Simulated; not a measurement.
## KCl (Fm-3m): V_K-I_Cl, q = +1

Wanted: the geometry of V_K-I_Cl at charge +1 in KCl (Fm-3m), and the states that it brings. We take a cell of 54 host atoms with 1 site emptied and I put on another atom's site.

Method: plane-wave PAW DFT, PBEsol; relaxation and single points of a defect supercell at fixed charge in a uniform background.

In doubt: warnings of the run leave room for a lower electronic state, so energies may not be the lowest and differences between runs may mislead.

## 1. The structure

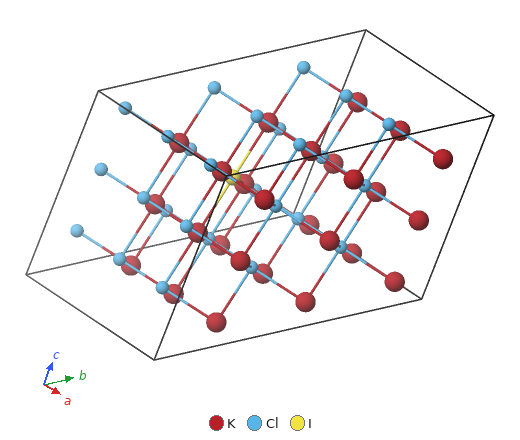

The starting structure, seen slightly off an axis (potassium red, chlorine blue, iodine yellow).

The cell holds 53 atoms: 26 K, 26 Cl and 1 I. Its edges and angles: a = 13.243 Å, b = 13.243 Å, c = 13.243 Å, α = 60.0°, β = 60.0°, γ = 60.0°. It derives from KCl (space group Fm-3m). Nearest the centre at fractional (0.583, 0.583, 0.417): I28 at 1.56 Å, K33 at 3.49 Å, K45 at 3.49 Å, Cl32 at 3.49 Å, K47 at 3.49 Å, Cl44 at 3.49 Å, K35 at 3.49 Å, Cl34 at 3.49 Å. The cell carries charge +1.

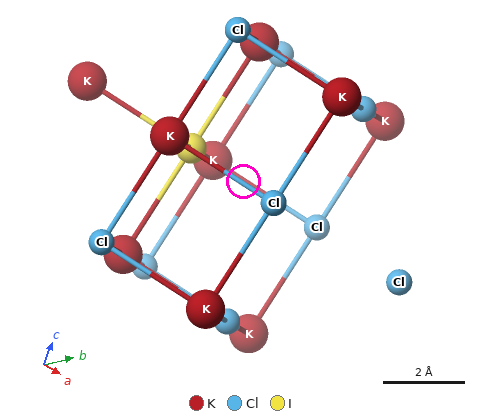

The atoms within 5 Å of the centre. A ring marks the centre wherever it is empty. Bonds to atoms that aren't drawn are left out.

Coordinates:

```xyz
53
Lattice="0.0000 9.3644 9.3644 9.3644 0.0000 9.3644 9.3644 9.3644 0.0000" Properties=species:S:1:pos:R:3 pbc="T T T"
K     0.0000    0.0000    0.0000
Cl    3.1215    3.1215    3.1215
K     3.1215    3.1215    0.0000
Cl    6.2430    6.2430    3.1215
K     6.2430    6.2430    0.0000
Cl    9.3644    9.3644    3.1215
K     3.1215    0.0000    3.1215
Cl    6.2430    3.1215    6.2430
K     6.2430    3.1215    3.1215
Cl    9.3644    6.2430    6.2430
K     9.3644    6.2430    3.1215
Cl   12.4859    9.3644    6.2430
K     6.2430    0.0000    6.2430
Cl    9.3644    3.1215    9.3644
K     9.3644    3.1215    6.2430
Cl   12.4859    6.2430    9.3644
K    12.4859    6.2430    6.2430
Cl   15.6074    9.3644    9.3644
K     0.0000    3.1215    3.1215
Cl    3.1215    6.2430    6.2430
K     3.1215    6.2430    3.1215
Cl    6.2430    9.3644    6.2430
K     6.2430    9.3644    3.1215
Cl    9.3644   12.4859    6.2430
K     3.1215    3.1215    6.2430
Cl    6.2430    6.2430    9.3644
K     6.2430    6.2430    6.2430
I     9.3644    9.3644    9.3644
K     9.3644    9.3644    6.2430
Cl   12.4859   12.4859    9.3644
K     6.2430    3.1215    9.3644
Cl    9.3644    6.2430   12.4859
K     9.3644    6.2430    9.3644
Cl   12.4859    9.3644   12.4859
K    12.4859    9.3644    9.3644
Cl   15.6074   12.4859   12.4859
K     0.0000    6.2430    6.2430
Cl    3.1215    9.3644    9.3644
K     3.1215    9.3644    6.2430
Cl    6.2430   12.4859    9.3644
K     6.2430   12.4859    6.2430
Cl    9.3644   15.6074    9.3644
K     3.1215    6.2430    9.3644
Cl    6.2430    9.3644   12.4859
K     6.2430    9.3644    9.3644
Cl    9.3644   12.4859   12.4859
K     9.3644   12.4859    9.3644
Cl   12.4859   15.6074   12.4859
K     6.2430    6.2430   12.4859
Cl    9.3644    9.3644   15.6074
Cl   12.4859   12.4859   15.6074
K    12.4859   12.4859   12.4859
Cl   15.6074   15.6074   15.6074
```

Known beforehand: the electronic dielectric constant, 2.38, and the static one, 5.25, from a response run on this crystal (DFPT, PBEsol) at that run's own cell.

The cell's shortest repeat is 13.2 Å.

The total moment is held at 2 μB.

## 2. Geometry, PBEsol

Each atom starts 0.05 Å or so off its site in a random direction: a symmetric start keeps its symmetry, and would miss off-centre moves and Jahn–Teller distortions. Forces are taken at one point at (¼, ¼, ¼). The cell holds 1 electron fewer than the neutral one, with a uniform background that keeps it neutral on the whole. The moment is locked at 2 μB to get this spin state; other moments, where tried, are runs of their own.

Contents of qp1_M2.relax/input.yaml:

```yaml
crystal:
  lattice:
    - [0.0, 3.12148172, 3.12148172]
    - [3.12148172, 0.0, 3.12148172]
    - [3.12148172, 3.12148172, 0.0]
  atoms:
    - { symbol: K, position: [0.0, 0.0, 0.0] }
    - { symbol: Cl, position: [0.5, 0.5, 0.5] }
  supercell: [3, 3, 3]
  defects: [{ vacancy: 50 }, { substitution: { at: 27, symbol: I } }]
total_charge: 1
basis:
  ecutwfc: 420
  xc_grid: 2
hamiltonian:
  xc: pbesol
kpoints:
  mp_grid: { grid: [1, 1, 1], shift: [0.25, 0.25, 0.25] }
magnetization:
  spin_polarized: true
  initial_magnetization: 2
  spin_locking: { lock_magnetization: hard }
scf:
  occupations: { method: fixed }
  max_iter: 100
output:
  forces: true
  charged_corrections:
    epsilon: 2.38
    static_epsilon: 5.25
    defect_position: [0.583333, 0.583333, 0.416667]
relax:
  f_tol: 0.02
  max_steps: 80
  random_displacement: { amplitude: 0.05, seed: 759 }
checkpoint:
  write: "../qp1_M2.relax.run"
  compress: false
  write_wavefunctions: true
  write_every: 100000
```

Command:

```console
$ dft run input.yaml --threads 4 --pin off --max-ram 14131MiB --backend cpu --events-out ev --progress --plain --runs-dir out
```

Numbers of over 12 decimals in the logs are rounded to 6 here.

Log:

```text
[... repeated set-up lines and file paths are left out, and long positions are rounded to six places ...]
Engine: dft, aarch64-unknown-linux-gnu
Pseudopotentials: kind: paw
Pseudopotential: K, paw, valence charge 9, recommended cutoff 420 eV (normal), K.paw
Pseudopotential: Cl, paw, valence charge 7, recommended cutoff 420 eV (normal), Cl.paw
Pseudopotential: I, paw, valence charge 17, recommended cutoff 420 eV (normal), I.paw
Functional definition: PBEsol
  exchange = pbesol_x
  correlation = pbesol_c
Crystal: 53 atoms, lattice volume = 1642.389 Å³
Basis set: ecut = 420 eV, 32143 PW (Γ), exchange–correlation on 180×180×180 points (8 copies of the dense FFT grid, shifted against one another)
Bands: 270, of which v1, the nominal top of the filled ones, is band 216 counted from 1 (215 counted from 0)
Symmetry: 1 space group operations
k-points: 1
Non-local potential: K, projectors of the file, l = 0: 3, l = 1: 2, l = 2: 2
Non-local potential: Cl, projectors of the file, l = 0: 2, l = 1: 2, l = 2: 2
Non-local potential: I, projectors of the file, l = 0: 2, l = 1: 2, l = 2: 2, l = 3: 2
PAW form: soft (Blöchl's): semilocal exchange-correlation on the pseudo side does not see the compensation charge
PAW frozen core: K, regenerated for the run's functional, and the local potential with it (the file was generated under x = pbe(κ = 0.804, μ = 0.219515), c = pbe(β = 0.066725))
PAW frozen core: Cl, regenerated for the run's functional, and the local potential with it (the file was generated under x = pbe(κ = 0.804, μ = 0.219515), c = pbe(β = 0.066725))
PAW frozen core: I, regenerated for the run's functional, and the local potential with it (the file was generated under x = pbe(κ = 0.804, μ = 0.219515), c = pbe(β = 0.066725))
PAW one-centre angular grid: K, 110 points (default); XC on 64 Gauss nodes
PAW one-centre angular grid: Cl, 110 points (default); XC on 64 Gauss nodes
PAW one-centre angular grid: I, 590 points (default); XC on 64 Gauss nodes
Initial density: superposition of atomic densities (chi_scale 0.1, normalization cell, long waves kept (reshape's long-wave potential 0.17 eV rms))
Starting moments: Σ|m| = 2 μB on 53 of 53 sites
Initial wavefunctions: pseudopotential atomic-orbital guess
Functional: x = pbesol(κ = 0.804, μ = 0.123457), c = pbesol(β = 0.046)
SCF iter   1: F=—  HF=-74557.356686 eV  |F-HF|=—  |Δ(HF+E_count)|=         —  Δρ=2.73e-2 (↑2.33e-2 ↓2.73e-2)  dr2=7.32e1  dr2_m=3.75e-1  M=2.000 μB ∫|m|=2.084 μB  β_m=0.30  ethr=3.10e-3  ⟨swp⟩=6.0  Hψ=1572  notcnv=0  defer=100
preconditioner: auto → Resta (q_TF=auto, 2.184 Å⁻¹)  ε∞=2.5  [insulator: Δε(μ)=0.053 eV  Ē_g=14.218 eV  n_scr=282 (ndim 8)  ℏωp=17.6 eV  f_vac=0.008  ε∞_Penn≈2.5]
spin=Collinear: Resta preconditioning applied to the charge; magnetization (m = ρ↑ − ρ↓) channel mixes plain (no charge-response kernel on spin).
SCF iter   2: F=—  HF=-74539.096640 eV  |F-HF|=—  |Δ(HF+E_count)|=    1.83e1  Δρ=1.64e-2 (↑1.21e-2 ↓1.64e-2)  dr2=2.65e1  dr2_m=3.35e-1  M=2.000 μB ∫|m|=2.107 μB  β_m=0.43  ethr=3.10e-3  ⟨swp⟩=3.0  Hψ=913  notcnv=0  defer=104
SCF iter   3: F=—  HF=-74532.399833 eV  |F-HF|=—  |Δ(HF+E_count)|=    6.70e0  Δρ=1.50e-2 (↑4.70e-3 ↓1.50e-2)  dr2=1.55e1  dr2_m=6.47e-1  M=2.000 μB ∫|m|=2.168 μB  β_m=0.39  ethr=3.10e-3  ⟨swp⟩=5.5  Hψ=970  notcnv=0  defer=104
SCF iter   4: F=—  HF=-74530.314249 eV  |F-HF|=—  |Δ(HF+E_count)|=    2.09e0  Δρ=1.19e-2 (↑3.34e-3 ↓1.19e-2)  dr2=7.27e0  dr2_m=4.66e-1  M=2.000 μB ∫|m|=2.134 μB  β_m=0.41  ethr=3.10e-3  ⟨swp⟩=1.5  Hψ=769  notcnv=0  defer=104
SCF iter   5: F=—  HF=-74529.915135 eV  |F-HF|=—  |Δ(HF+E_count)|=   3.99e-1  Δρ=6.57e-3 (↑2.76e-3 ↓6.57e-3)  dr2=2.84e0  dr2_m=1.21e-1  M=2.000 μB ∫|m|=2.095 μB  β_m=0.55  ethr=1.68e-3  ⟨swp⟩=2.0  Hψ=516  notcnv=0  defer=104
SCF iter   6: F=—  HF=-74529.932771 eV  |F-HF|=—  |Δ(HF+E_count)|=   1.76e-2  Δρ=7.85e-3 (↑1.90e-3 ↓7.85e-3)  dr2=3.43e0  dr2_m=2.03e-1  M=2.000 μB ∫|m|=2.113 μB  β_m=0.48  ethr=6.57e-4  ⟨swp⟩=4.5  Hψ=858  notcnv=0  defer=104
SCF iter   7: F=—  HF=-74530.265861 eV  |F-HF|=—  |Δ(HF+E_count)|=   3.33e-1  Δρ=1.43e-2 (↑1.25e-3 ↓1.43e-2)  dr2=1.42e1  dr2_m=7.10e-1  M=2.000 μB ∫|m|=2.185 μB  β_m=0.33  ethr=6.57e-4  ⟨swp⟩=3.0  Hψ=704  notcnv=0  defer=104  recentre
SCF iter   8: F=—  HF=-74529.860390 eV  |F-HF|=—  |Δ(HF+E_count)|=   4.05e-1  Δρ=7.46e-3 (↑1.02e-3 ↓7.46e-3)  dr2=3.34e0  dr2_m=1.97e-1  M=2.000 μB ∫|m|=2.114 μB  β_m=0.25  ethr=6.57e-4  ⟨swp⟩=2.5  Hψ=625  notcnv=0  defer=104
SCF iter   9: F=—  HF=-74529.737946 eV  |F-HF|=—  |Δ(HF+E_count)|=   1.22e-1  Δρ=4.81e-3 (↑1.04e-3 ↓4.81e-3)  dr2=1.71e0  dr2_m=7.81e-2  M=2.000 μB ∫|m|=2.087 μB  β_m=0.33  ethr=6.57e-4  ⟨swp⟩=1.0  Hψ=580  notcnv=0  defer=104
SCF iter  10: F=—  HF=-74529.908304 eV  |F-HF|=—  |Δ(HF+E_count)|=   1.70e-1  Δρ=7.65e-3 (↑9.06e-4 ↓7.65e-3)  dr2=3.89e0  dr2_m=2.14e-1  M=2.000 μB ∫|m|=2.120 μB  β_m=0.37  ethr=3.96e-4  ⟨swp⟩=4.0  Hψ=781  notcnv=0  defer=105  recentre
SCF iter  11: F=—  HF=-74529.736966 eV  |F-HF|=—  |Δ(HF+E_count)|=   1.71e-1  Δρ=3.83e-3 (↑4.81e-4 ↓3.83e-3)  dr2=9.97e-1  dr2_m=5.48e-2  M=2.000 μB ∫|m|=2.070 μB  β_m=0.31  ethr=3.96e-4  ⟨swp⟩=2.5  Hψ=587  notcnv=0  defer=104
SCF iter  12: F=—  HF=-74529.690534 eV  |F-HF|=—  |Δ(HF+E_count)|=   4.64e-2  Δρ=2.42e-3 (↑3.61e-4 ↓2.42e-3)  dr2=3.93e-1  dr2_m=2.32e-2  M=2.000 μB ∫|m|=2.056 μB  β_m=0.43  ethr=2.31e-4  ⟨swp⟩=1.0  Hψ=442  notcnv=0  defer=104
SCF iter  13: F=—  HF=-74529.689347 eV  |F-HF|=—  |Δ(HF+E_count)|=   1.19e-3  Δρ=3.15e-3 (↑2.68e-4 ↓3.15e-3)  dr2=5.88e-1  dr2_m=3.56e-2  M=2.000 μB ∫|m|=2.067 μB  β_m=0.36  ethr=9.10e-5  ⟨swp⟩=5.0  Hψ=471  notcnv=0  defer=104
SCF iter  14: F=—  HF=-74529.675544 eV  |F-HF|=—  |Δ(HF+E_count)|=   1.38e-2  Δρ=2.31e-3 (↑1.89e-4 ↓2.31e-3)  dr2=2.72e-1  dr2_m=1.99e-2  M=2.000 μB ∫|m|=2.061 μB  β_m=0.30  ethr=9.10e-5  ⟨swp⟩=1.0  Hψ=442  notcnv=0  defer=104
SCF iter  15: F=—  HF=-74529.674868 eV  |F-HF|=—  |Δ(HF+E_count)|=   6.76e-4  Δρ=1.96e-3 (↑1.71e-4 ↓1.96e-3)  dr2=1.70e-1  dr2_m=1.38e-2  M=2.000 μB ∫|m|=2.054 μB  β_m=0.23  ethr=6.30e-5  ⟨swp⟩=3.0  Hψ=447  notcnv=0  defer=104
SCF iter  16: F=—  HF=-74529.670812 eV  |F-HF|=—  |Δ(HF+E_count)|=   4.06e-3  Δρ=9.91e-4 (↑1.29e-4 ↓9.91e-4)  dr2=3.68e-2  dr2_m=3.56e-3  M=2.000 μB ∫|m|=2.053 μB  β_m=0.37  ethr=3.93e-5  ⟨swp⟩=1.5  Hψ=522  notcnv=0  defer=104
SCF iter  17: F=—  HF=-74529.671296 eV  |F-HF|=—  |Δ(HF+E_count)|=   4.85e-4  Δρ=1.39e-3 (↑8.65e-5 ↓1.39e-3)  dr2=8.27e-2  dr2_m=7.16e-3  M=2.000 μB ∫|m|=2.055 μB  β_m=0.31  ethr=8.52e-6  ⟨swp⟩=3.5  Hψ=874  notcnv=0  defer=103
[...]
relax step   9: F+E_penalty+E_count = -74531.01752019 eV  Δ(F+E_penalty+E_count) = -2.115e-1 eV  max|allowed force component| = 9.421e-1 eV/Å  Δτ_max = 0.1950 Å  (13 SCF iters, accepted)
relax step  10: F+E_penalty+E_count = -74531.23647946 eV  Δ(F+E_penalty+E_count) = -2.190e-1 eV  max|allowed force component| = 8.971e-1 eV/Å  Δτ_max = 0.1950 Å  (11 SCF iters, accepted)
relax step  11: F+E_penalty+E_count = -74531.43394196 eV  Δ(F+E_penalty+E_count) = -1.975e-1 eV  max|allowed force component| = 7.357e-1 eV/Å  Δτ_max = 0.1950 Å  (10 SCF iters, accepted)
relax step  12: F+E_penalty+E_count = -74531.57493769 eV  Δ(F+E_penalty+E_count) = -1.410e-1 eV  max|allowed force component| = 5.128e-1 eV/Å  Δτ_max = 0.1950 Å  (10 SCF iters, accepted)
relax step  13: F+E_penalty+E_count = -74531.66601498 eV  Δ(F+E_penalty+E_count) = -9.108e-2 eV  max|allowed force component| = 3.397e-1 eV/Å  Δτ_max = 0.2000 Å  (9 SCF iters, accepted)
relax step  14: F+E_penalty+E_count = -74531.72014245 eV  Δ(F+E_penalty+E_count) = -5.413e-2 eV  max|allowed force component| = 1.301e-1 eV/Å  Δτ_max = 0.1963 Å  (9 SCF iters, accepted)
relax step  15: F+E_penalty+E_count = -74531.73366744 eV  Δ(F+E_penalty+E_count) = -1.352e-2 eV  max|allowed force component| = 3.125e-2 eV/Å  Δτ_max = 0.1452 Å  (9 SCF iters, accepted)
SCF iter   1: F=—  HF=-74531.738202 eV  |F-HF|=—  |Δ(HF+E_count)|=         —  Δρ=1.80e-4 (↑1.59e-4 ↓1.80e-4)  dr2=2.79e-3  dr2_m=2.55e-5  M=2.000 μB ∫|m|=2.070 μB  β_m=0.30  ethr=1.04e-5  ⟨swp⟩=5.0  Hψ=918  notcnv=0  defer=104
SCF iter   2: F=—  HF=-74531.737608 eV  |F-HF|=—  |Δ(HF+E_count)|=   5.94e-4  Δρ=1.08e-4 (↑9.32e-5 ↓1.08e-4)  dr2=9.67e-4  dr2_m=1.41e-5  M=2.000 μB ∫|m|=2.070 μB  β_m=0.51  ethr=6.45e-7  ⟨swp⟩=2.0  Hψ=744  notcnv=0  defer=104
SCF iter   3: F=—  HF=-74531.737342 eV  |F-HF|=—  |Δ(HF+E_count)|=   2.66e-4  Δρ=2.68e-5 (↑2.68e-5 ↓2.67e-5)  dr2=2.06e-5  dr2_m=1.68e-6  M=2.000 μB ∫|m|=2.070 μB  β_m=0.65  ethr=2.24e-7  ⟨swp⟩=2.5  Hψ=876  notcnv=0  defer=104
SCF iter   4: F=—  HF=-74531.734460 eV  |F-HF|=—  |Δ(HF+E_count)|=   2.88e-3  Δρ=8.51e-6 (↑7.34e-6 ↓8.51e-6)  dr2=4.83e-6  dr2_m=2.53e-7  M=2.000 μB ∫|m|=2.070 μB  β_m=0.66  ethr=4.77e-9  ⟨swp⟩=2.0  Hψ=856  notcnv=0  defer=104
SCF iter   5: F=—  HF=-74531.734461 eV  |F-HF|=—  |Δ(HF+E_count)|=   4.29e-7  Δρ=2.61e-6 (↑2.59e-6 ↓2.61e-6)  dr2=6.10e-7  dr2_m=3.85e-9  M=2.000 μB ∫|m|=2.070 μB  β_m=0.83  ethr=1.12e-9  ⟨swp⟩=2.0  Hψ=814  notcnv=0  defer=104
SCF iter   6: F=—  HF=-74531.734461 eV  |F-HF|=—  |Δ(HF+E_count)|=   6.21e-8  Δρ=1.32e-6 (↑7.72e-7 ↓1.32e-6)  dr2=1.18e-7  dr2_m=2.66e-9  M=2.000 μB ∫|m|=2.070 μB  β_m=0.73  ethr=2.31e-11  ⟨swp⟩=4.5  Hψ=1801  notcnv=0
SCF iter   7: F=-74531.734461 eV  HF=-74531.734461 eV  |F-HF|=3.99e-9  |Δ(HF+E_count)|=   1.66e-9  Δρ=3.94e-7 (↑3.42e-7 ↓3.94e-7)  dr2=1.01e-8  dr2_m=2.95e-10  M=2.000 μB ∫|m|=2.070 μB  ethr=2.31e-11  ⟨swp⟩=4.0  Hψ=1509  notcnv=0
SCF 16 converged in 7 iterations: F = -74531.734461 eV  dr2 = 1.01e-8
relax step  16: F+E_penalty+E_count = -74531.73446084 eV  Δ(F+E_penalty+E_count) = -7.934e-4 eV  max|allowed force component| = 3.610e-3 eV/Å  Δτ_max = 0.0191 Å  (7 SCF iters, accepted)
NSCF: frozen V_eff on 1 k-points
the band table was solved once a step of the walk had ended and its energy, with any forces and stress, was formed, with the checks that follow a solve (2611 applications of the Hamiltonian). They found nothing against the state; [...]
SCF converged after 7 iterations
Stability checked in part: among states of this total moment the steps that led to this state did not find it unstable. No probe was made; neither looks for a lower state of another moment (fixed_total_moment; see scf.lower_state_search)
Magnetization: 2.0000 μB (217.0000 up, 215.0000 down)
Absolute magnetization: 2.0703 μB (∫|ρ↑−ρ↓|, with the PAW one-centre terms)
Spin contamination: 0.0024 ħ² per cell (⟨S²⟩ above its minimum at these occupations)
Per-site moments (μB) at R_I (Å): [(-8.721874496151896e-6, 1.227700), (0.000645684, 1.282702), (-2.2388041100343573e-6, 1.287136), [... 50 left out ...]
Free energy (F): -74531.734461 eV
Harris-Foulkes:  -74531.734461 eV  (|F-HF|=3.99e-9)
Internal energy: -74531.734461 eV  (E = F + TS)
E sigma→0 (E₀):  -74531.734461 eV
Fermi energy:    1.875624 (↑ 1.875624, ↓ 1.527825) eV
--- Per-component energies (eV) ---
  E_band       = -3794.834399
  E_kinetic    = 10980.785232
  E_local      = -24085.376743  (includes V_loc(G=0)·N_el)
  E_nonlocal   = 1011.614738
  E_hartree    = 8475.632410
  E_xc         = -6359.036571
  E_vxc        = -7547.174691  (∫ρ·V_xc dr)
  E_paw        = -41227.570569  (= ΣΔE_a)
  E_vpaw       = -1105.949056  (= ΣTr[D̂ρ^β])
  E_aug_tail   = 0.002363  (compensation charges beyond the density's cutoff)
  E_ewald      = -23333.041712
  E_core_change = 5.256391  (= ΣΔE_core)
  E_smearing   = -0.000000  (= −TS)
  E_closure    = -0.000000  (closes the sum)
  E_deformation_potential = 10.066622  (in the stress; not in F)
  Σ components = -74531.734461   (vs F -74531.734461, Δ=0.00e0)
--- Forces (eV/Å), atoms counted from 1 ---
  atom   1  K      0.00003238     0.00001610     0.00273647
  atom   2  Cl     0.00041656     0.00046012     0.00009584
  [... 23 atoms left out ...]
  atom  26  Cl     0.00023386     0.00028202     0.00110072
  [... 1 atom left out ...]
  atom  28  I     -0.00048433    -0.00034085    -0.00113120
  [... 3 atoms left out ...]
  atom  32  Cl    -0.00072075     0.00062587     0.00205938
  atom  33  K     -0.00010707    -0.00122168    -0.00042800
  atom  34  Cl    -0.00107324     0.00005811     0.00187459
  atom  35  K      0.00118535    -0.00000122    -0.00019789
  [... 8 atoms left out ...]
  atom  44  Cl     0.00065883    -0.00052703     0.00225946
  atom  45  K     -0.00101771    -0.00011739    -0.00038660
  atom  46  Cl    -0.00015531    -0.00097847     0.00192155
  atom  47  K     -0.00000236     0.00112681    -0.00026516
  [... 6 atoms left out ...]
  max |Σ_I F_I| component: 1.16e-5 eV/Å
--- Charged-cell corrections in eV (Makov–Payne, q = +1.000 e, ε = 5.250) ---
  F (periodic)     = -74531.734461  (uncorrected; the corrections below are reported, never added to it)
  E_corr1          = +0.335720  (monopole, q²α_M/2εL)
  F Makov-Payne    = -74531.398741  (F + E_corr1; no measured alignment; for a localised charge, not one spread in a band: unchecked)
  no potential alignment in this run, which stands beside a crystal: run the host's input off dft write-host-input, and read the two finished runs by dft place-levels (neither reads a slab, a wire or a sheet, whose cell leaves a vacuum)
--- Band table (eV) ---
  k-point 0 ↑: bands = ["-42.9303", "-42.9218", "-42.6843", "-42.6834", [... 262 left out ...] "9.3854", "9.4573", "9.4952", "9.4956"]
  k-point 0 ↓: bands = ["-42.7129", "-42.7126", "-42.5533", "-42.5526", [... 262 left out ...] "9.4012", "9.4702", "9.5133", "9.5149"]
--- Relaxed structure (16 steps of the walk, 16 accepted, 0 SCFs on fresh bases) ---
  F+E_penalty+E_count = -74531.73446084 eV   max|allowed force component| = 3.610e-3 eV/Å
  atoms:
    - { symbol: K, position: [-0.000242, -0.000110, 0.000488] }
    - { symbol: Cl, position: [0.163606, 0.163762, 0.169047] }
    [... 23 atoms left out ...]
    - { symbol: Cl, position: [0.497508, 0.497651, 0.174354] }
    [... 1 atom left out ...]
    - { symbol: I, position: [0.642072, 0.642249, 0.358225] }
    [... 3 atoms left out ...]
    - { symbol: Cl, position: [0.496777, 0.824181, 0.176348] }
    - { symbol: K, position: [0.320802, 0.671696, 0.328644] }
    - { symbol: Cl, position: [0.496641, 0.824129, 0.503490] }
    - { symbol: K, position: [0.320711, 0.671686, 0.679508] }
    [... 8 atoms left out ...]
    - { symbol: Cl, position: [0.823997, 0.496928, 0.176360] }
    - { symbol: K, position: [0.671555, 0.320921, 0.328643] }
    - { symbol: Cl, position: [0.823954, 0.496807, 0.503493] }
    - { symbol: K, position: [0.671551, 0.320846, 0.679511] }
    [... 6 atoms left out ...]
```

The job ended after 22 min (4 threads of Arm Neoverse V1, shared host; peak memory 4.6 GiB).

(Continued in part 2 of 2.)

[Logs are printed without paths, hosts, clocks, repeated set-up lines and the standing remarks that a program may print on its own settings, such as how far it seeks lower states.]

[Hosts, paths, dates, database ids (printed as entryN), source tags and the programs' standing remarks are cut or masked in the printed files.]

[A defect's name tells the site on which it was built; relaxed atoms can leave that site.]

[For some hosts the program warned that the k-mesh of the response run may be too coarse for force constants and the static dielectric constant; such warnings are not shown here.]
